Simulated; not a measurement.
**Run report: Au₅N, geometry relaxation (part 1 of 2)**

Au₅N (slab, 6 atoms in the cell), computed with DFT PBEsol, scalar-relativistic, plane waves, PAW, no spin polarisation.

The structure derives from an entry of the Crystallography Open Database. The input holds or restrains some coordinates. It belongs to a series of runs on one base structure; here: N put at a top Au site. Figures and captions count atoms from 1; the log counts them from 0 in places.

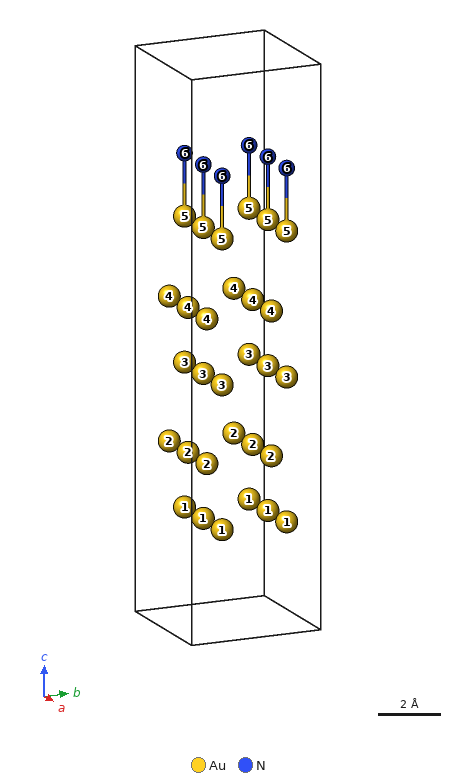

*The input geometry (ball-and-stick view of the 3 × 2 repeat of the cell, with the vacuum cut short, seen slightly off an axis; atoms are numbered from 1 in the order of the input).*

### Input
```yaml
crystal:
  lattice:
    - [2.8651901162, 0.0, 0.0]
    - [-1.4325950581, 2.4813274273, 0.0]
    - [0.0, 0.0, 28.5811560481]
  atoms:
    - { symbol: Au, position: [0.3333333333, 0.6666666667, 0.2973987471] }
    - { symbol: Au, position: [0.6666666667, 0.3333333333, 0.3812053296] }
    - { symbol: Au, position: [0.3333333333, 0.6666666667, 0.4649114325] }
    - { symbol: Au, position: [0.6666666667, 0.3333333333, 0.5486790083] }
    - { symbol: Au, position: [0.3333333333, 0.6666666667, 0.6338170368] }
    - { symbol: "N", position: [0.3333333333, 0.6666666667, 0.7065922597] }
basis:
  ecutwfc: 420
kpoints:
  mp_grid: { grid: [12, 12, 1] }
hamiltonian:
  xc: pbesol
scf:
  occupations: { method: gaussian, width: 0.1 }
output:
  forces: true
  eigenvalues: true
  write_density: true
  write_potential: true
  elf: true
  volumetric_format: npy
relax:
  adjacent_minimum: "off"
  f_tol: 0.03
  max_steps: 70
  constraints: [{ sites: [0, 1] }]
efield:
  axis: 3
  dipole_correction: true
  ramp_width: 0.04
```

Machine: 1 thread of Intel Xeon @ 2.50GHz (Skylake/Cascade Lake), 32 GiB of memory available, shared host.

Launch command:
```bash
dft run input.yaml --threads 1 --pin off --max-ram 2560MiB --backend cpu --events-out ev --progress --plain --runs-dir out
```

### Log
```
Engine: dft, x86_64-unknown-linux-gnu
Pseudopotentials: kind: paw
Pseudopotential: Au, paw, valence charge 19, recommended cutoff 420 eV (normal), Au.paw
Pseudopotential: N, paw, valence charge 5, recommended cutoff 420 eV (normal), N.paw
Functional definition: PBEsol
  exchange = pbesol_x
  correlation = pbesol_c
Crystal: 6 atoms, lattice volume = 203.197 Å³
Basis set: ecut = 420 eV, 3971 PW (Γ), exchange–correlation on 40×40×384 points (8 copies of the dense FFT grid, shifted against one another)
Bands: 60, of which v1, the nominal top of the filled ones, is band 50 counted from 1 (49 counted from 0)
Symmetry: 6 space group operations
Space group: P3m1 (ITA 156), of the structure as read, at distance tolerance 5.9e-5 Å
k-points: 19 of 144 (time reversal used)
Non-local potential: Au, projectors of the file, l = 0: 3, l = 1: 2, l = 2: 2, l = 3: 1
Non-local potential: N, projectors of the file, l = 0: 2, l = 1: 2, l = 2: 1
PAW form: soft (Blöchl's): semilocal exchange-correlation on the pseudo side does not see the compensation charge
PAW frozen core: Au, regenerated for the run's functional, and the local potential with it (the file was generated under x = pbe(κ = 0.804, μ = 0.2195149727645171), c = pbe(β = 0.06672455060314922))
PAW frozen core: N, regenerated for the run's functional, and the local potential with it (the file was generated under x = pbe(κ = 0.804, μ = 0.2195149727645171), c = pbe(β = 0.06672455060314922))
PAW one-centre angular grid: Au, 590 points (default); XC on 64 Gauss nodes
PAW one-centre angular grid: N, 110 points (default); XC on 64 Gauss nodes
Initial density: superposition of atomic densities (neutral atoms: chi_scale 0, normalization atom), corrected by the library's trained network
Initial wavefunctions: pseudopotential atomic-orbital guess
Functional: x = pbesol(κ = 0.804, μ = 0.12345679012345678), c = pbesol(β = 0.046)
SCF iter   1: F=—  HF=-65408.528031 eV  |F-HF|=—  |Δ(HF+E_count)|=         —  Δρ=1.39e-2  dr2=4.57e0  ethr=1.77e-3  p=-0.126 e·Å  D=-1.12e-1 V/Å  ΔV_dip=3.21 eV  dr2_dipole=3.32e0  V_vac-E_F(+/−)=7.81/4.60 eV  ⟨swp⟩=9.2  Hψ=5136  notcnv=0  defer=23
efield: sawtooth ramp at fractional position 0.9820 (placed from the atoms, in the widest stretch of the axis that holds none; the zero of the levels goes with the place), width 0.0400; the density the first Hamiltonian is built on has a dipole p = -0.126 e·Å; the dipole correction subtracts the counter field D = -1.12e-1 V/Å, which shifts the + side's vacuum level by +3.21 eV against the − side's; the planar-averaged density in the ramp window peaks in size at 2.5e-5 e/Å³
preconditioner: auto → LDOS  [metal: Δε(μ)=0.053 eV  Ē_g=8.878 eV  σ=0.100 eV  W_gap=0.28  n_scr=22 (ndim 8)  ℏωp=20.2 eV  f_vac=0.492  D(μ)=3.32/eV (n_scr^D=14)  β→1.0]
SCF iter   2: F=—  HF=-65408.482696 eV  |F-HF|=—  |Δ(HF+E_count)|=   4.53e-2  Δρ=8.83e-3  dr2=1.37e0  ethr=1.77e-3  p=-0.075 e·Å  D=-6.68e-2 V/Å  ΔV_dip=1.91 eV  dr2_dipole=8.12e-1  V_vac-E_F(+/−)=7.58/5.67 eV  ⟨swp⟩=2.0  Hψ=1417  notcnv=0  defer=74
SCF iter   3: F=—  HF=-65408.452152 eV  |F-HF|=—  |Δ(HF+E_count)|=   3.05e-2  Δρ=1.72e-3  dr2=4.30e-2  ethr=1.37e-3  p=-0.093 e·Å  D=-8.32e-2 V/Å  ΔV_dip=2.38 eV  dr2_dipole=2.89e-2  V_vac-E_F(+/−)=7.62/5.24 eV  ⟨swp⟩=2.0  Hψ=1145  notcnv=0  defer=74
SCF iter   4: F=—  HF=-65408.453595 eV  |F-HF|=—  |Δ(HF+E_count)|=   1.44e-3  Δρ=9.08e-4  dr2=3.04e-3  ethr=4.30e-5  p=-0.093 e·Å  D=-8.29e-2 V/Å  ΔV_dip=2.37 eV  dr2_dipole=4.07e-4  V_vac-E_F(+/−)=7.63/5.26 eV  ⟨swp⟩=2.2  Hψ=1452  notcnv=0  defer=60
SCF iter   5: F=—  HF=-65408.453406 eV  |F-HF|=—  |Δ(HF+E_count)|=   1.89e-4  Δρ=1.89e-4  dr2=5.02e-4  ethr=3.04e-6  p=-0.093 e·Å  D=-8.24e-2 V/Å  ΔV_dip=2.35 eV  dr2_dipole=9.68e-6  V_vac-E_F(+/−)=7.63/5.27 eV  ⟨swp⟩=2.2  Hψ=1731  notcnv=0  defer=55
SCF iter   6: F=—  HF=-65408.453421 eV  |F-HF|=—  |Δ(HF+E_count)|=   1.51e-5  Δρ=9.15e-5  dr2=5.39e-5  ethr=5.02e-7  p=-0.093 e·Å  D=-8.28e-2 V/Å  ΔV_dip=2.37 eV  dr2_dipole=5.29e-6  V_vac-E_F(+/−)=7.63/5.26 eV  ⟨swp⟩=1.9  Hψ=1435  notcnv=0  defer=55
SCF iter   7: F=-65408.453405 eV  HF=-65408.453414 eV  |F-HF|=8.86e-6  |Δ(HF+E_count)|=   6.81e-6  Δρ=3.24e-5  dr2=7.59e-6  ethr=2.25e-8  p=-0.093 e·Å  D=-8.30e-2 V/Å  ΔV_dip=2.37 eV  dr2_dipole=2.39e-6  V_vac-E_F(+/−)=7.63/5.26 eV  ⟨swp⟩=24.4  Hψ=13129  notcnv=0
SCF 1 converged in 7 iterations: F = -65408.453405 eV  dr2 = 7.59e-6
  Residual-converged pass: ⟨swp⟩=1.0  Hψ=1216  notcnv=0  max |occ|·‖R‖ = 7.0e-9 eV (tolerance 1.0e-8 eV)  dr2=7.59e-6  dr2_onsite=1.39e-7  max |Δocc| = 5.9e-11
  greatest PAW one-centre occupation: 1.001 electrons in one spin orbital (limit 2), on the Au atom at site 4 (counted from 0), in its partial waves of l = 0
relax step   1: F+E_penalty+E_count = -65408.45340533 eV  Δ(F+E_penalty+E_count) = +0.000e0 eV  max|allowed force component| = 1.676e0 eV/Å  Δτ_max = 0.0000 Å  (7 SCF iters, dr2 threshold 2.25e-5 eV, accepted)
Initial density: handed on by an earlier stage of this run
Initial wavefunctions: those handed on with the density
iter 1 solved again at ethr=1.65e-3 eV; its pass at ethr=3.10e-3 eV (dr2=1.65e0 eV) is discarded
SCF iter   1: F=—  HF=-65408.654258 eV  |F-HF|=—  |Δ(HF+E_count)|=         —  Δρ=1.62e-2  dr2=1.66e0  ethr=1.65e-3  p=-0.093 e·Å  D=-8.30e-2 V/Å  ΔV_dip=2.37 eV  dr2_dipole=5.56e-1  V_vac-E_F(+/−)=7.66/5.28 eV  ⟨swp⟩=1.4  Hψ=3858  notcnv=0  defer=59
efield: sawtooth ramp at fractional position 0.9820 (handed on by an earlier solve), width 0.0400; the density the first Hamiltonian is built on has a dipole p = -0.093 e·Å; the dipole correction subtracts the counter field D = -8.30e-2 V/Å, which shifts the + side's vacuum level by +2.37 eV against the − side's; the planar-averaged density in the ramp window peaks in size at 1.6e-5 e/Å³
preconditioner: auto → LDOS  [metal: Δε(μ)=0.063 eV  Ē_g=9.083 eV  σ=0.100 eV  W_gap=0.34  n_scr=22 (ndim 8)  ℏωp=20.2 eV  f_vac=0.498  D(μ)=3.79/eV (n_scr^D=16)  β→1.0]
SCF iter   2: F=—  HF=-65408.595390 eV  |F-HF|=—  |Δ(HF+E_count)|=   5.89e-2  Δρ=3.93e-3  dr2=2.69e-1  ethr=1.65e-3  p=-0.098 e·Å  D=-8.75e-2 V/Å  ΔV_dip=2.50 eV  dr2_dipole=1.33e-1  V_vac-E_F(+/−)=7.71/5.21 eV  ⟨swp⟩=2.0  Hψ=1219  notcnv=0  defer=59
SCF iter   3: F=—  HF=-65408.584353 eV  |F-HF|=—  |Δ(HF+E_count)|=   1.10e-2  Δρ=1.51e-3  dr2=2.11e-2  ethr=2.69e-4  p=-0.096 e·Å  D=-8.53e-2 V/Å  ΔV_dip=2.44 eV  dr2_dipole=2.48e-3  V_vac-E_F(+/−)=7.68/5.24 eV  ⟨swp⟩=2.1  Hψ=1897  notcnv=0  defer=61
SCF iter   4: F=—  HF=-65408.583171 eV  |F-HF|=—  |Δ(HF+E_count)|=   1.18e-3  Δρ=5.50e-4  dr2=1.08e-3  ethr=2.11e-5  p=-0.095 e·Å  D=-8.45e-2 V/Å  ΔV_dip=2.42 eV  dr2_dipole=7.55e-6  V_vac-E_F(+/−)=7.66/5.24 eV  ⟨swp⟩=2.1  Hψ=1612  notcnv=0  defer=61
SCF iter   5: F=—  HF=-65408.583093 eV  |F-HF|=—  |Δ(HF+E_count)|=   7.80e-5  Δρ=1.11e-4  dr2=1.21e-4  ethr=1.08e-6  p=-0.095 e·Å  D=-8.42e-2 V/Å  ΔV_dip=2.41 eV  dr2_dipole=4.36e-5  V_vac-E_F(+/−)=7.65/5.24 eV  ⟨swp⟩=2.7  Hψ=1897  notcnv=0  defer=61
SCF iter   6: F=-65408.583092 eV  HF=-65408.583100 eV  |F-HF|=7.76e-6  |Δ(HF+E_count)|=   6.55e-6  Δρ=5.05e-5  dr2=1.27e-5  ethr=1.00e-7  p=-0.094 e·Å  D=-8.41e-2 V/Å  ΔV_dip=2.40 eV  dr2_dipole=4.37e-7  V_vac-E_F(+/−)=7.65/5.24 eV  ⟨swp⟩=23.1  Hψ=12623  notcnv=0
SCF 2 converged in 6 iterations: F = -65408.583092 eV  dr2 = 1.27e-5
relax step   2: F+E_penalty+E_count = -65408.58309205 eV  Δ(F+E_penalty+E_count) = -1.297e-1 eV  max|allowed force component| = 1.116e0 eV/Å  Δτ_max = 0.1910 Å  (6 SCF iters, dr2 threshold 1.00e-4 eV, accepted)
SCF iter   1: F=—  HF=-65408.633448 eV  |F-HF|=—  |Δ(HF+E_count)|=         —  Δρ=6.42e-3  dr2=1.48e-1  ethr=1.88e-3  p=-0.094 e·Å  D=-8.41e-2 V/Å  ΔV_dip=2.40 eV  dr2_dipole=1.27e-3  V_vac-E_F(+/−)=7.64/5.24 eV  ⟨swp⟩=3.3  Hψ=2078  notcnv=0  defer=72
efield: sawtooth ramp at fractional position 0.9820 (handed on by an earlier solve), width 0.0400; the density the first Hamiltonian is built on has a dipole p = -0.094 e·Å; the dipole correction subtracts the counter field D = -8.41e-2 V/Å, which shifts the + side's vacuum level by +2.40 eV against the − side's; the planar-averaged density in the ramp window peaks in size at 1.9e-5 e/Å³
preconditioner: auto → LDOS  [metal: Δε(μ)=0.048 eV  Ē_g=9.173 eV  σ=0.100 eV  W_gap=0.27  n_scr=22 (ndim 8)  ℏωp=20.2 eV  f_vac=0.500  D(μ)=3.85/eV (n_scr^D=16)  β→1.0]
SCF iter   2: F=—  HF=-65408.620141 eV  |F-HF|=—  |Δ(HF+E_count)|=   1.33e-2  Δρ=1.58e-3  dr2=1.66e-2  ethr=1.48e-4  p=-0.092 e·Å  D=-8.21e-2 V/Å  ΔV_dip=2.35 eV  dr2_dipole=1.47e-3  V_vac-E_F(+/−)=7.58/5.23 eV  ⟨swp⟩=2.2  Hψ=1911  notcnv=0  defer=68
SCF iter   3: F=—  HF=-65408.620098 eV  |F-HF|=—  |Δ(HF+E_count)|=   4.30e-5  Δρ=1.26e-3  dr2=7.38e-3  ethr=1.66e-5  p=-0.092 e·Å  D=-8.22e-2 V/Å  ΔV_dip=2.35 eV  dr2_dipole=2.65e-4  V_vac-E_F(+/−)=7.59/5.24 eV  ⟨swp⟩=2.3  Hψ=1751  notcnv=0  defer=68
SCF iter   4: F=—  HF=-65408.618627 eV  |F-HF|=—  |Δ(HF+E_count)|=   1.47e-3  Δρ=2.94e-4  dr2=6.75e-4  ethr=7.38e-6  p=-0.092 e·Å  D=-8.22e-2 V/Å  ΔV_dip=2.35 eV  dr2_dipole=6.86e-5  V_vac-E_F(+/−)=7.59/5.24 eV  ⟨swp⟩=3.1  Hψ=2273  notcnv=0  defer=68
SCF iter   5: F=-65408.618510 eV  HF=-65408.618549 eV  |F-HF|=3.89e-5  |Δ(HF+E_count)|=   7.78e-5  Δρ=8.17e-5  dr2=3.99e-5  ethr=7.78e-8  p=-0.092 e·Å  D=-8.22e-2 V/Å  ΔV_dip=2.35 eV  dr2_dipole=1.40e-5  V_vac-E_F(+/−)=7.59/5.24 eV  ⟨swp⟩=23.4  Hψ=13176  notcnv=0
SCF 3 converged in 5 iterations: F = -65408.618510 eV  dr2 = 3.99e-5
relax step   3: F+E_penalty+E_count = -65408.61850982 eV  Δ(F+E_penalty+E_count) = -3.542e-2 eV  max|allowed force component| = 3.362e-1 eV/Å  Δτ_max = 0.0458 Å  (5 SCF iters, dr2 threshold 7.78e-5 eV, accepted)
SCF iter   1: F=—  HF=-65408.625321 eV  |F-HF|=—  |Δ(HF+E_count)|=         —  Δρ=3.73e-3  dr2=1.17e-1  ethr=4.55e-4  p=-0.092 e·Å  D=-8.22e-2 V/Å  ΔV_dip=2.35 eV  dr2_dipole=4.93e-2  V_vac-E_F(+/−)=7.58/5.23 eV  ⟨swp⟩=2.4  Hψ=2123  notcnv=0  defer=72
efield: sawtooth ramp at fractional position 0.9820 (handed on by an earlier solve), width 0.0400; the density the first Hamiltonian is built on has a dipole p = -0.092 e·Å; the dipole correction subtracts the counter field D = -8.22e-2 V/Å, which shifts the + side's vacuum level by +2.35 eV against the − side's; the planar-averaged density in the ramp window peaks in size at 1.9e-5 e/Å³
preconditioner: auto → LDOS  [metal: Δε(μ)=0.088 eV  Ē_g=9.150 eV  σ=0.100 eV  W_gap=0.44  n_scr=22 (ndim 8)  ℏωp=20.2 eV  f_vac=0.499  D(μ)=3.54/eV (n_scr^D=16)  β→1.0]
SCF iter   2: F=—  HF=-65408.622149 eV  |F-HF|=—  |Δ(HF+E_count)|=   3.17e-3  Δρ=7.24e-4  dr2=1.49e-2  ethr=1.17e-4  p=-0.092 e·Å  D=-8.19e-2 V/Å  ΔV_dip=2.34 eV  dr2_dipole=6.69e-3  V_vac-E_F(+/−)=7.59/5.25 eV  ⟨swp⟩=1.3  Hψ=1327  notcnv=0  defer=69
SCF iter   3: F=—  HF=-65408.621864 eV  |F-HF|=—  |Δ(HF+E_count)|=   2.85e-4  Δρ=2.86e-4  dr2=6.61e-4  ethr=1.49e-5  p=-0.092 e·Å  D=-8.21e-2 V/Å  ΔV_dip=2.35 eV  dr2_dipole=8.23e-5  V_vac-E_F(+/−)=7.59/5.24 eV  ⟨swp⟩=2.0  Hψ=1624  notcnv=0  defer=69
SCF iter   4: F=—  HF=-65408.622134 eV  |F-HF|=—  |Δ(HF+E_count)|=   2.70e-4  Δρ=7.58e-5  dr2=1.60e-5  ethr=6.61e-7  p=-0.092 e·Å  D=-8.22e-2 V/Å  ΔV_dip=2.35 eV  dr2_dipole=1.16e-6  V_vac-E_F(+/−)=7.59/5.24 eV  ⟨swp⟩=2.1  Hψ=1595  notcnv=0  defer=69
SCF iter   5: F=-65408.622140 eV  HF=-65408.622140 eV  |F-HF|=5.26e-7  |Δ(HF+E_count)|=   6.56e-6  Δρ=2.53e-5  dr2=2.40e-6  ethr=1.03e-8  p=-0.092 e·Å  D=-8.23e-2 V/Å  ΔV_dip=2.35 eV  dr2_dipole=8.35e-9  V_vac-E_F(+/−)=7.59/5.24 eV  ⟨swp⟩=22.9  Hψ=12214  notcnv=0
SCF 4 converged in 5 iterations: F = -65408.622140 eV  dr2 = 2.40e-6
  Residual-converged pass: ⟨swp⟩=1.0  Hψ=1216  notcnv=0  max |occ|·‖R‖ = 6.9e-9 eV (tolerance 1.0e-8 eV)  dr2=2.40e-6  dr2_onsite=8.97e-8  max |Δocc| = 9.1e-11
relax step   4: F+E_penalty+E_count = -65408.62213966 eV  Δ(F+E_penalty+E_count) = -3.630e-3 eV  max|allowed force component| = 5.115e-3 eV/Å  Δτ_max = 0.0352 Å  (5 SCF iters, dr2 threshold 1.03e-5 eV, accepted)
iter 1 solved again at ethr=2.40e-9 eV; its pass at ethr=3.10e-3 eV (dr2=2.40e-6 eV) is discarded
SCF iter   1: F=—  HF=-65408.622121 eV  |F-HF|=—  |Δ(HF+E_count)|=         —  Δρ=2.54e-5  dr2=2.39e-6  ethr=2.40e-9  p=-0.092 e·Å  D=-8.23e-2 V/Å  ΔV_dip=2.35 eV  dr2_dipole=9.25e-9  V_vac-E_F(+/−)=7.59/5.24 eV  ⟨swp⟩=1.0  Hψ=2774  notcnv=0
efield: sawtooth ramp at fractional position 0.9820 (handed on by an earlier solve), width 0.0400; the density the first Hamiltonian is built on has a dipole p = -0.092 e·Å; the dipole correction subtracts the counter field D = -8.23e-2 V/Å, which shifts the + side's vacuum level by +2.35 eV against the − side's; the planar-averaged density in the ramp window peaks in size at 1.8e-5 e/Å³
preconditioner: auto → LDOS  [metal: Δε(μ)=0.059 eV  Ē_g=9.147 eV  σ=0.100 eV  W_gap=0.31  n_scr=22 (ndim 8)  ℏωp=20.2 eV  f_vac=0.499  D(μ)=3.61/eV (n_scr^D=16)  β→1.0]
SCF iter   2: F=—  HF=-65408.622142 eV  |F-HF|=—  |Δ(HF+E_count)|=   2.04e-5  Δρ=2.67e-5  dr2=1.87e-6  ethr=2.39e-9  p=-0.092 e·Å  D=-8.23e-2 V/Å  ΔV_dip=2.35 eV  dr2_dipole=2.33e-11  V_vac-E_F(+/−)=7.60/5.24 eV  ⟨swp⟩=2.0  Hψ=2003  notcnv=0
SCF iter   3: F=—  HF=-65408.622141 eV  |F-HF|=—  |Δ(HF+E_count)|=   4.92e-7  Δρ=5.39e-6  dr2=1.36e-7  ethr=1.87e-9  p=-0.092 e·Å  D=-8.23e-2 V/Å  ΔV_dip=2.35 eV  dr2_dipole=3.19e-9  V_vac-E_F(+/−)=7.60/5.24 eV  ⟨swp⟩=2.0  Hψ=1868  notcnv=0
iter 4 did not close the SCF: its close was put off until two iterations running show no level that it waits for move by more than its bar (scf_convergence_deferred on its scf_iter line)
SCF iter   4: F=-65408.622141 eV  HF=-65408.622141 eV  |F-HF|=2.02e-9  |Δ(HF+E_count)|=   1.45e-7  Δρ=1.77e-6  dr2=1.57e-8  ethr=1.00e-10  p=-0.092 e·Å  D=-8.24e-2 V/Å  ΔV_dip=2.35 eV  dr2_dipole=2.59e-9  V_vac-E_F(+/−)=7.60/5.24 eV  ⟨swp⟩=15.4  Hψ=9508  notcnv=0
iter 5 did not close the SCF: its close was put off until two iterations running show no level that it waits for move by more than its bar (scf_convergence_deferred on its scf_iter line)
SCF iter   5: F=-65408.622141 eV  HF=-65408.622141 eV  |F-HF|=8.13e-9  |Δ(HF+E_count)|=   7.12e-9  Δρ=3.75e-7  dr2=8.91e-10  ethr=1.57e-11  p=-0.092 e·Å  D=-8.24e-2 V/Å  ΔV_dip=2.35 eV  dr2_dipole=6.28e-12  V_vac-E_F(+/−)=7.60/5.24 eV  ⟨swp⟩=9.6  Hψ=8265  notcnv=0
SCF iter   6: F=-65408.622141 eV  HF=-65408.622141 eV  |F-HF|=5.38e-10  |Δ(HF+E_count)|=   8.05e-9  Δρ=1.61e-7  dr2=1.53e-10  ethr=1.00e-12  p=-0.092 e·Å  D=-8.24e-2 V/Å  ΔV_dip=2.35 eV  dr2_dipole=4.32e-11  V_vac-E_F(+/−)=7.60/5.24 eV  ⟨swp⟩=8.1  Hψ=7278  notcnv=0
SCF 5 converged in 6 iterations: F = -65408.622141 eV  dr2 = 1.53e-10
relax step   5: F+E_penalty+E_count = -65408.62214126 eV  Δ(F+E_penalty+E_count) = -1.599e-6 eV  max|allowed force component| = 4.849e-3 eV/Å  Δτ_max = 0.0000 Å  (6 SCF iters, accepted)
```

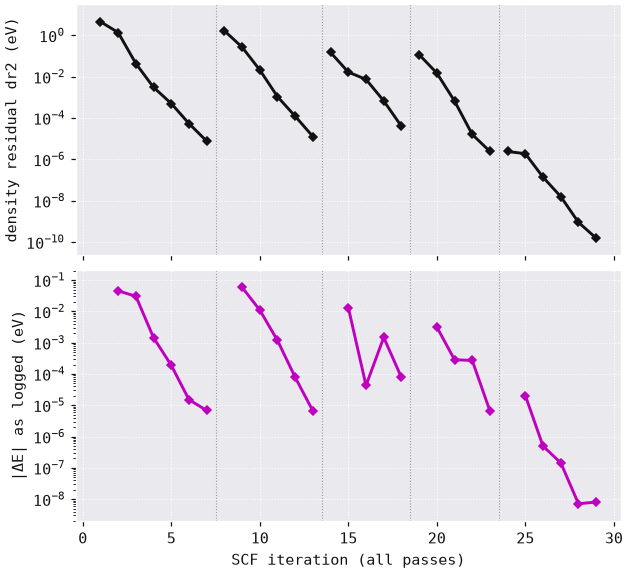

*Convergence of the self-consistent field: density residual dr2 and size of the energy change against the SCF iteration. The dotted lines part the SCF passes of the relaxation: geometry steps, rejected trials and re-solves on a re-selected basis.*

The 5 passes take 5 to 7 iterations each, 29 in all.

The PBEsol relaxation behind this (6 atoms in its input) took 97 s of wall time on one thread of Intel Xeon Platinum 8259CL (Skylake/Cascade Lake). The machine was shared, and the program was a development build.
